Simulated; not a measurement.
# The band structure of MgCdTe₂ by LDA and PBEsol

MgCdTe₂ in the tetragonal space group P4̄m2, with a = 4.580 Å and c = 6.436 Å. The same cell and path were run with LDA and PBEsol. Each set has its zero at its own valence-band top.

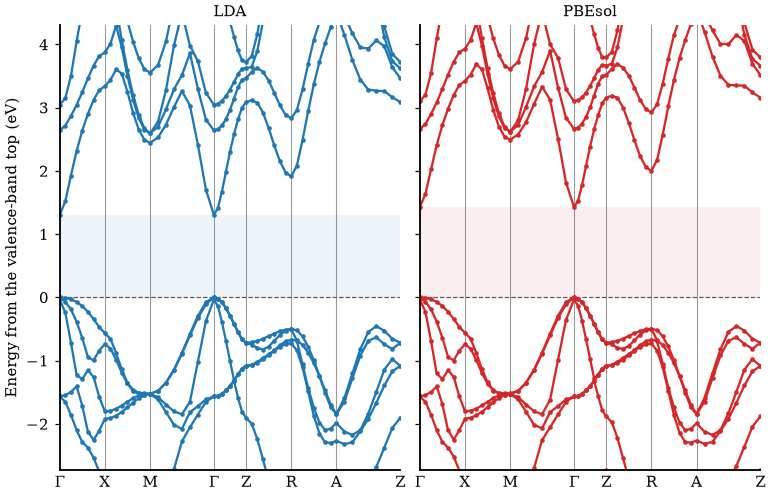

| functional | gap on the path (eV) | smallest vertical gap (eV) | valence top | conduction bottom |
| --- | --- | --- | --- | --- |
| LDA | 1.30 | 1.30 | Γ | Γ |
| PBEsol | 1.43 | 1.43 | Γ | Γ |

PBEsol gives the widest gap on this path, 1.43 eV, and LDA the narrowest, 1.30 eV: 0.13 eV apart. Both band edges stay at the same points. No spin–orbit coupling is included, which for Te changes the bands noticeably. The run says nothing on whether this crystal structure is the stable one.

Unless a measurement is named, the values are calculated.

Measured cost of the runs behind these results (MgCdTe2, 4 atoms, k-mesh 6×6×4, cutoff 420 eV), all on 2 threads of AMD EPYC 9R45 (Zen 5), shared host:

| run | level | dense mesh | wall time |
| --- | --- | --- | --- |
| cell relaxation | PBEsol | – | 6.9 s |
| SCF, dense-mesh levels and bands, from a saved state | PBEsol | 12×12×10 | 12 s |
| SCF | LDA | – | 2.1 s |
| SCF, dense-mesh levels and bands, from a saved state | LDA | 12×12×10 | 12 s |
